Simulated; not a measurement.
# How the atoms sit in ZnCdS₂

ZnCdS₂, trigonal, space group P3m1 (No. 156), a = 3.886 Å and c = 6.457 Å. The picture shows the structure after relaxing cell and atoms with LDA.

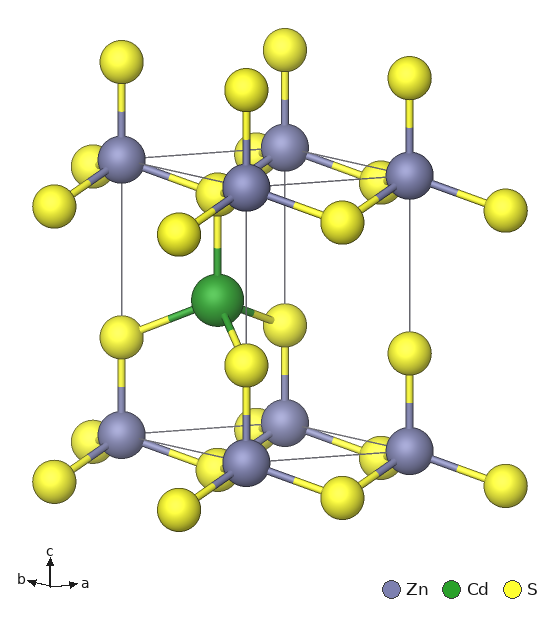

Thin lines mark the conventional cell. Atoms beyond the cell are drawn where they complete the neighbours of those inside.

Around each Zn lie four S, at the corners of a tetrahedron, 2.29–2.35 Å away. Around each Cd lie four S, at the corners of a tetrahedron, 2.45–2.48 Å away. The ZnS₄ tetrahedra share corners with one another. The CdS₄ tetrahedra share corners with one another. The bonds link all atoms into one three-dimensional net.

With 1 formula unit in a cell of 84.4 Å³ the density is 4.76 g/cm³. The run says nothing on whether this crystal structure is the stable one.

Cost of the run (cell relaxation, LDA, ZnCdS2, 4 atoms, k-mesh 9×9×4, cutoff 420 eV): 5 s of wall time on 4 threads of Intel Xeon 6975P-C (Granite Rapids), shared host.
